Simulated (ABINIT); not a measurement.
## RbH (Fm-3m): a self-consistent loop beyond G0W0, cycle by cycle

How far does self-consistency move the gap of RbH (Fm-3m)?

Calculated with ABINIT 10.8.3; LDA and many-body steps on it, plane waves.

The database entry behind the starting cell differs from later determinations by our own check (0.1 to 0.3 % short, probably kX units), so it need not match the best structure at ambient conditions.

### 1. The starting structure

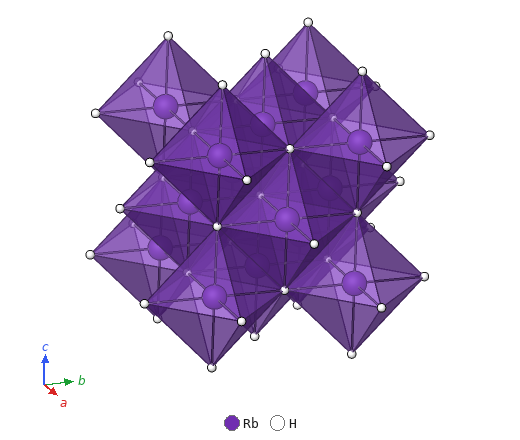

Start, viewed slightly off an axis; rubidium purple, hydrogen white. This picture shows the conventional cell, with its axes. Some periodic images of atoms are drawn too.

The cell and positions come from the Crystallography Open Database and are kept as given unless a step says otherwise.

### 2. Empty states on the mesh, 4×4×4 mesh, 40 bands

This step: ABINIT 10.8.3; DFT, LDA, plane waves, norm-conserving pseudopotentials.

The sums over transitions need many empty states on a uniform mesh; this step solves for them.

The input, run.abi:

```
acell 3*1.0 Angstrom
rprim 
  -0.000000000000 3.018500000000 3.018500000000
  3.018500000000 -0.000000000000 3.018500000000
  3.018500000000 3.018500000000 0.000000000000
ntypat 2
znucl 37 1
natom 2
typat 1 2
xred 
  0.000000000000 0.000000000000 0.000000000000
  0.500000000000 0.500000000000 0.500000000000
pp_dirpath "pseudos"
pseudos "Rb.upf, H.upf"
ecut 31
ngkpt 4 4 4
nshiftk 1
shiftk 0 0 0
kptopt 1
chksymbreak 0
iscf -2
irdden 1
istwfk *1
nband 40
nbdbuf 4
tolwfr 1e-09
nstep 60
prtvol 0
indata_prefix "in"
outdata_prefix "out"
tmpdata_prefix "tmp"
```

Run with:

```console
$ OMP_NUM_THREADS=1 mpirun -n 4 abinit run.abi > log
```

Numbers of over 12 decimals in the logs are rounded to 6 here.

Output:

```text
.Version 10.8.3 of ABINIT. v10.8.2 released Aug 2026.

 Symmetries : space group Fm -3 m (#225); Bravais cF (face-center cubic)
[... echo of the input left out ...]
== DATASET  1 ==================================================================
-   mpi_nproc: 4, omp_nthreads: 1 (-1 if OMP is not activated)

--- !DatasetInfo
iteration_state: {dtset: 1, }
dimensions: {natom: 2, nkpt: 8, mband: 40, nsppol: 1, nspinor: 1, nspden: 1, mpw: 3119, }
cutoff_energies: {ecut:  31.0, pawecutdg:  -1.0, }
[...]
0.96993    0.96993    0.96993    1.14950    1.18429    1.18429    1.18829    1.18829
   1.18829    1.29011    1.29011    1.29011    1.35779    1.36816    1.36816    1.36816
 prteigrs : prtvol=0 or 1, do not print more k-points.

== END DATASET(S) ==============================================================
================================================================================

 -outvars: echo values of variables after computation  --------
            nband          40
             nkpt           8
          spgroup         225
 [... the other variables as echoed above ...]

 Calculation completed.
```

Run time: 5.9 s. Hardware: 4 MPI ranks of Intel Xeon Platinum 8488C (Sapphire Rapids), shared host; peak memory 0.31 GiB.

This step gave:

| Item | Value |
| --- | --- |
| gap | 2.536 eV |
| k of the valence top | 0.5, 0, 0 |
| k of the conduction bottom | 0.5, 0, 0 |
| least direct gap | 2.536 eV |
| k points computed | 8 |
| lowest point of the top converged band, above the valence top | 33.56 eV |

On this mesh the gap is 2.536 eV.

The density comes from a self-consistent run that is not shown.

### 3. Screening, 4×4×4 mesh, 36 bands, screening to 87.1 eV

The RPA dielectric matrix is built and inverted for each q.

This step: RPA screening on LDA, plane waves, norm-conserving pseudopotentials.

Changes to run.abi since step 2:

```diff
@@ -20,10 +20,11 @@
 chksymbreak 0
-iscf -2
-irdden 1
 istwfk *1
-nband 40
-nbdbuf 4
-tolwfr 1e-09
-nstep 60
-prtvol 0
+occopt 1
+irdwfk 1
+optdriver 3
+nband 36
+ecuteps 3.2
+inclvkb 2
+awtr 1
+symchi 1
 indata_prefix "in"
```

Output:

```text
.Version 10.8.3 of ABINIT. v10.8.2 released Aug 2026.

 Symmetries : space group Fm -3 m (#225); Bravais cF (face-center cubic)
[... echo of the input left out ...]
== DATASET  1 ==================================================================
-   mpi_nproc: 4, omp_nthreads: 1 (-1 if OMP is not activated)

--- !DatasetInfo
iteration_state: {dtset: 1, }
dimensions: {natom: 2, nkpt: 8, mband: 36, nsppol: 1, nspinor: 1, nspden: 1, mpw: 3119, }
cutoff_energies: {ecut:  31.0, pawecutdg:  -1.0, }
electrons: {nelect:   1.00000000E+01, charge:   0.00000000E+00, occopt:   1.00000000E+00, tsmear:   1.00000000E-02, }

 SCREENING: Calculation of the susceptibility and dielectric matrices

 Based on a program developped by R.W. Godby, V. Olevano, G. Onida, and L. Reining.
 Incorporated in ABINIT by V. Olevano, G.-M. Rignanese, and M. Torrent.
.Using double precision arithmetic ; gwpc =  8

[... cell and pseudopotentials left out ...]
--------------------------------------------------------------------------------

 ==== K-mesh for the wavefunctions ====
 Number of points in the irreducible wedge :     8
[... list of points left out ...]
 Together with 48 symmetry operations and time-reversal symmetry
 yields    64 points in the full Brillouin Zone.

 ==== Q-mesh for the screening function ====
 Number of points in the irreducible wedge :     8
[... list of points left out ...]
 Together with 48 symmetry operations and time-reversal symmetry
 yields    64 points in the full Brillouin Zone.

 setmesh: FFT mesh size selected  =    27x   27x   27
          total number of points  =        19683

 vcoul_init : cutoff-mode = AUXILIARY_FUNCTION
 q-points for optical limit:   1
     1)      0.000010    0.000020    0.000030

- screening: taking advantage of time-reversal symmetry
- Maximum band index for partially occupied states nbvw = 5
- Remaining bands to be divided among processors   nbcw = 31
- Number of bands treated by each node ~7

 Number of electrons calculated from density =   10.0000; Expected =   10.0000
 average of density, n =  0.026940
 r_s =    2.0694
 omega_plasma =   15.8327 [eV]

 calculating chi0 at frequencies [eV] :
  1    0.000000E+00    0.000000E+00
  2    0.000000E+00    1.583272E+01

--------------------------------------------------------------------------------
  q-point number  1        q = ( 0.000000, 0.000000, 0.000000) [r.l.u.]
--------------------------------------------------------------------------------
[... chi0 elements left out ...]
 For q-point:  0.000010 0.000020 0.000030
  dielectric constant =   2.8984
  dielectric constant without local fields =   3.3165

  Average fulfillment of the sum rule on Im[epsilon] for q-point    1 :     63.96  [%]
[... wings left out ...]
  q-point number  2        q = ( 0.250000, 0.000000, 0.000000) [r.l.u.]
--------------------------------------------------------------------------------
[... chi0 elements left out ...]
  Average fulfillment of the sum rule on Im[epsilon] for q-point    2 :     84.89  [%]

 [... 6 further q-points ...]
```

The job ended after 4.4 s (4 MPI ranks; peak memory 0.5 GiB).

Numbers from this step:

```yaml
eps_infinity_with_local_fields_on_this_mesh_along_the_program_s_q_direction: 2.898
the_same_without_local_fields: 3.317
plasma_frequency: 15.83 eV
plane_waves_in_the_screening_matrix: 113
```

Local fields lower ε∞ by 13 %.

### 4. G0W0

The self-energy is evaluated for the states that the input lists, and the levels follow from it, in one-shot runs by the linearised quasiparticle equation.

This step: G0W0 on LDA, plane waves, norm-conserving pseudopotentials.

Changes to run.abi since step 3:

```diff
@@ -23,8 +23,17 @@
 irdwfk 1
-optdriver 3
+optdriver 4
 nband 36
+gwcalctyp 0
+ecutsigx 31
+symsigma 1
+nkptgw 2
+kptgw 
+  0.5000000000 0.0000000000 0.0000000000
+  0.0000000000 0.0000000000 0.0000000000
+bdgw 
+  3 8
+  2 9
 ecuteps 3.2
-inclvkb 2
-awtr 1
-symchi 1
+irdscr 1
+ppmodel 1
 indata_prefix "in"
```

Output:

```text
.Version 10.8.3 of ABINIT. v10.8.2 released Aug 2026.

 Symmetries : space group Fm -3 m (#225); Bravais cF (face-center cubic)
[... echo of the input left out ...]
== DATASET  1 ==================================================================
-   mpi_nproc: 4, omp_nthreads: 1 (-1 if OMP is not activated)

--- !DatasetInfo
iteration_state: {dtset: 1, }
dimensions: {natom: 2, nkpt: 8, mband: 36, nsppol: 1, nspinor: 1, nspden: 1, mpw: 3119, }
cutoff_energies: {ecut:  31.0, pawecutdg:  -1.0, }
electrons: {nelect:   1.00000000E+01, charge:   0.00000000E+00, occopt:   1.00000000E+00, tsmear:   1.00000000E-02, }

 SIGMA: Calculation of the GW corrections

 Based on a program developped by R.W. Godby, V. Olevano, G. Onida, and L. Reining.
 Incorporated in ABINIT by V. Olevano, G.-M. Rignanese, and M. Torrent.
.Using double precision arithmetic ; gwpc =  8

[... cell and pseudopotentials left out ...]
--------------------------------------------------------------------------------

 ==== K-mesh for the wavefunctions ====
 Number of points in the irreducible wedge :     8
[... list of points left out ...]
 Together with 48 symmetry operations and time-reversal symmetry
 yields    64 points in the full Brillouin Zone.

 ==== Q-mesh for screening function ====
 Number of points in the irreducible wedge :     8
[... list of points left out ...]
 Together with 48 symmetry operations and time-reversal symmetry
 yields    64 points in the full Brillouin Zone.

 vcoul_init : cutoff-mode = AUXILIARY_FUNCTION
 q-points for optical limit:   1
     1)      0.000010    0.000020    0.000030
 setmesh: FFT mesh size selected  =    45x   45x   45
          total number of points  =        91125

 Number of electrons calculated from density =   10.0000; Expected =   10.0000
 average of density, n =  0.026940
 r_s =    2.0694
 omega_plasma =   15.8327 [eV]

 === KS Band Gaps ===
  >>>> For spin  1
   Minimum direct gap =   2.5356 [eV], located at k-point      :   0.5000  0.0000  0.0000
   Fundamental gap    =   2.5356 [eV], Top of valence bands at :   0.5000  0.0000  0.0000
                                       Bottom of conduction at :   0.5000  0.0000  0.0000
 SIGMA fundamental parameters:
 PLASMON POLE MODEL  1
 number of plane-waves for SigmaX                 3119
 number of plane-waves for SigmaC and W            113
 number of plane-waves for wavefunctions          3119
 number of bands                                    36
 number of independent spin polarizations            1
 number of spinorial components                      1
 number of k-points in IBZ                           8
 number of q-points in IBZ                           8
 number of symmetry operations                      48
 number of k-points in BZ                           64
 number of q-points in BZ                           64
 number of frequencies for dSigma/dE                 9
 frequency step for dSigma/dE [eV]                0.25
 number of omega for Sigma on real axis              0
 max omega for Sigma on real axis  [eV]           0.00
 zcut for avoiding poles [eV]                     0.10

 EPSILON^-1 parameters (SCR file):
 dimension of the eps^-1 matrix on file            113
 dimension of the eps^-1 matrix used               113
 number of plane-waves for wavefunctions          3119
 number of bands                                    36
 number of q-points in IBZ                           8
 number of frequencies                               2
 number of real frequencies                          1
 number of imag frequencies                          1

 matrix elements of self-energy operator (all in [eV])

 Perturbative Calculation

--- !SelfEnergy_ee
iteration_state: {dtset: 1, }
kpoint     : [   0.500,    0.000,    0.000, ]
spin       : 1
KS_gap     :    2.536
QP_gap     :    4.939
Delta_QP_KS:    2.403
data: !SigmaeeData |
     Band     E0 <VxcDFT>   SigX SigC(E0)      Z dSigC/dE  Sig(E)    E-E0       E
        3 -10.629 -15.147 -20.890   3.167   0.780  -0.282 -17.156  -2.008 -12.638
        4 -10.629 -15.147 -20.890   3.167   0.780  -0.282 -17.156  -2.008 -12.638
        5  -0.550 -10.050 -13.445   1.740   0.783  -0.277 -11.346  -1.295  -1.846
        6   1.985  -6.866  -2.799  -2.743   0.838  -0.194  -5.758   1.108   3.093
        7   5.472  -8.410  -3.519  -2.904   0.828  -0.208  -6.764   1.646   7.119
        8   5.472  -8.410  -3.519  -2.904   0.828  -0.208  -6.764   1.646   7.119

--- !SelfEnergy_ee
iteration_state: {dtset: 1, }
kpoint     : [   0.000,    0.000,    0.000, ]
spin       : 1
KS_gap     :    8.543
QP_gap     :   11.063
Delta_QP_KS:    2.520
data: !SigmaeeData |
     Band     E0 <VxcDFT>   SigX SigC(E0)      Z dSigC/dE  Sig(E)    E-E0       E
[...]
7   6.044  -8.470  -3.307  -3.067   0.823  -0.215  -6.744   1.726   7.769
        8   6.044  -8.470  -3.307  -3.067   0.823  -0.215  -6.744   1.726   7.769
        9   6.044  -8.470  -3.307  -3.067   0.823  -0.215  -6.744   1.726   7.769

== END DATASET(S) ==============================================================
================================================================================

 -outvars: echo values of variables after computation  --------
           etotal      0.0000000000E+00
            nband          36
             nkpt           8
          spgroup         225
 [... the other variables as echoed above ...]

 Calculation completed.
```

It took 3.5 s on 4 MPI ranks; peak memory 0.52 GiB.

This step gave:

```
G0W0 gap on the points computed              : 4.939 eV
starting gap on the mesh                     : 2.536 eV
k of the valence top                         : 0.5, 0, 0
k of the conduction bottom                   : 0.5, 0, 0
Z at the valence top                         : 0.783
Z at the conduction bottom                   : 0.838
least direct G0W0 gap on the computed points : 4.939 eV
```

The gap on the mesh goes from 2.54 eV to 4.94 eV, a correction of +2.40 eV.

### 5. QSGW, cycle 1

This step: QSGW on LDA, plane waves, norm-conserving pseudopotentials.

Changes to run.abi since step 4:

```diff
@@ -25,12 +25,24 @@
 nband 36
-gwcalctyp 0
+gwcalctyp 28
 ecutsigx 31
-symsigma 1
-nkptgw 2
+symsigma 0
+nkptgw 8
 kptgw 
+  0.0000000000 0.0000000000 0.0000000000
+  0.2500000000 0.0000000000 0.0000000000
   0.5000000000 0.0000000000 0.0000000000
-  0.0000000000 0.0000000000 0.0000000000
+  0.2500000000 0.2500000000 0.0000000000
+  0.5000000000 0.2500000000 0.0000000000
+  -0.2500000000 0.2500000000 0.0000000000
+  0.5000000000 0.5000000000 0.0000000000
+  -0.2500000000 0.5000000000 0.2500000000
 bdgw 
-  3 8
-  2 9
+  1 11
+  1 11
+  1 11
+  1 11
+  1 11
+  1 11
+  1 11
+  1 11
 ecuteps 3.2
@@ -38,2 +50,3 @@
 ppmodel 1
+rhoqpmix 0.3
 indata_prefix "in"
```

Output:

```text
.Version 10.8.3 of ABINIT. v10.8.2 released Aug 2026.

 Symmetries : space group Fm -3 m (#225); Bravais cF (face-center cubic)
[... echo of the input left out ...]
== DATASET  1 ==================================================================
-   mpi_nproc: 4, omp_nthreads: 1 (-1 if OMP is not activated)

--- !DatasetInfo
iteration_state: {dtset: 1, }
dimensions: {natom: 2, nkpt: 8, mband: 36, nsppol: 1, nspinor: 1, nspden: 1, mpw: 3119, }
cutoff_energies: {ecut:  31.0, pawecutdg:  -1.0, }
electrons: {nelect:   1.00000000E+01, charge:   0.00000000E+00, occopt:   1.00000000E+00, tsmear:   1.00000000E-02, }

 SIGMA: Calculation of the GW corrections

 Based on a program developped by R.W. Godby, V. Olevano, G. Onida, and L. Reining.
 Incorporated in ABINIT by V. Olevano, G.-M. Rignanese, and M. Torrent.
.Using double precision arithmetic ; gwpc =  8

[... cell and pseudopotentials left out ...]
--------------------------------------------------------------------------------

 ==== K-mesh for the wavefunctions ====
 Number of points in the irreducible wedge :     8
[... list of points left out ...]
 Together with 48 symmetry operations and time-reversal symmetry
 yields    64 points in the full Brillouin Zone.

 ==== Q-mesh for screening function ====
 Number of points in the irreducible wedge :     8
[... list of points left out ...]
 Together with 48 symmetry operations and time-reversal symmetry
 yields    64 points in the full Brillouin Zone.

 vcoul_init : cutoff-mode = AUXILIARY_FUNCTION
 q-points for optical limit:   1
     1)      0.000010    0.000020    0.000030
 setmesh: FFT mesh size selected  =    45x   45x   45
          total number of points  =        91125

 Number of electrons calculated from density =   10.0000; Expected =   10.0000
[...]
QP_gap     :    8.284
Delta_QP_KS:    3.285
data: !SigmaeeData |
     Band     E_DFT   <VxcDFT>   E(N-1)  <Hhartree>   SigX  SigC[E(N-1)]    Z     dSigC/dE  Sig[E(N)]  DeltaE  E(N)_pert E(N)_diago
[...]
--- !SelfEnergy_ee
iteration_state: {dtset: 1, }
kpoint     : [  -0.250,    0.500,    0.250, ]
spin       : 1
KS_gap     :    5.007
QP_gap     :    8.113
Delta_QP_KS:    3.106
data: !SigmaeeData |
     Band     E_DFT   <VxcDFT>   E(N-1)  <Hhartree>   SigX  SigC[E(N-1)]    Z     dSigC/dE  Sig[E(N)]  DeltaE  E(N)_pert E(N)_diago
[...]
10     9.203    -8.641     9.203    17.844    -3.308    -3.304     1.000     0.000    -6.612     2.028    11.232    11.251
       11     9.321   -10.817     9.321    20.138    -5.039    -3.234     1.000     0.000    -8.273     2.544    11.865    11.871

 New Fermi energy :        2.111218E-02 Ha ,    5.744916E-01 eV
 New Exchange energy :    -3.760147E+00 Ha ,   -1.023188E+02 eV

 === QP Band Gaps ===
  >>>> For spin  1
   Minimum direct gap =   5.5583 [eV], located at k-point      :   0.5000  0.0000  0.0000
   Fundamental gap    =   5.5583 [eV], Top of valence bands at :   0.5000  0.0000  0.0000
                                       Bottom of conduction at :   0.5000  0.0000  0.0000

 writing QP data on file : out_QPS

 Convergence of QP corrections
 >>>>> For spin  1 <<<<<
.  kptgw no:  1; Maximum DeltaE = (   6.412   6.456) for band index:  1
.  kptgw no:  2; Maximum DeltaE = (   3.012   4.574) for band index:  1
.  kptgw no:  3; Maximum DeltaE = (   4.154   0.478) for band index:  1
[...]
.  kptgw no:  7; Maximum DeltaE = (   2.908  -0.000) for band index: 11
.  kptgw no:  8; Maximum DeltaE = (  -2.579   0.000) for band index:  3

== END DATASET(S) ==============================================================
================================================================================

 -outvars: echo values of variables after computation  --------
           etotal      0.0000000000E+00
            nband          36
             nkpt           8
          spgroup         225
 [... the other variables as echoed above ...]

 Calculation completed.
```

The job ended after 33 s (4 MPI ranks; peak memory 1.1 GiB).

Numbers from this step:

| Property | Result |
| --- | --- |
| quasiparticle gap on the mesh | 5.559 eV |
| gap of the density functional on the mesh | 2.536 eV |
| k of the valence top | 0.5, 0, 0 |
| k of the conduction bottom | 0.5, 0, 0 |
| Z at the valence top | 1 |
| Z at the conduction bottom | 1 |
| least direct quasiparticle gap on the computed points | 5.559 eV |

Against G0W0 in ABINIT (4×4×4 mesh, 36 bands, screening to 87.1 eV, Godby-Needs plasmon pole), the gap moves by +0.620 eV.

(Part 1 of 4 ends here.)

[Paths, hosts, dates, memory and timing lines, banners, echoed tables and standing remarks are left out of the program output.]

[Logs are printed without paths, hosts, clocks, repeated set-up lines and the standing remarks that a program may print on its own settings, such as how far it seeks lower states.]

[Runs of the session that timed out or met a known fault of the program may be left out.]

[Hosts, paths, dates, database ids (printed as entryN), source tags and the programs' standing remarks are cut or masked in the printed files.]

[G0W0 gaps are taken among the corrected bands and points alone; a level outside them can change the order at an edge.]

[Where the unnamed code stands beside ABINIT at settings called matched, ABINIT's density can come from a denser mesh and the files from another edition; pairs whose starting gaps differed by over 0.03 eV were left out, so agreement reads better than it is.]
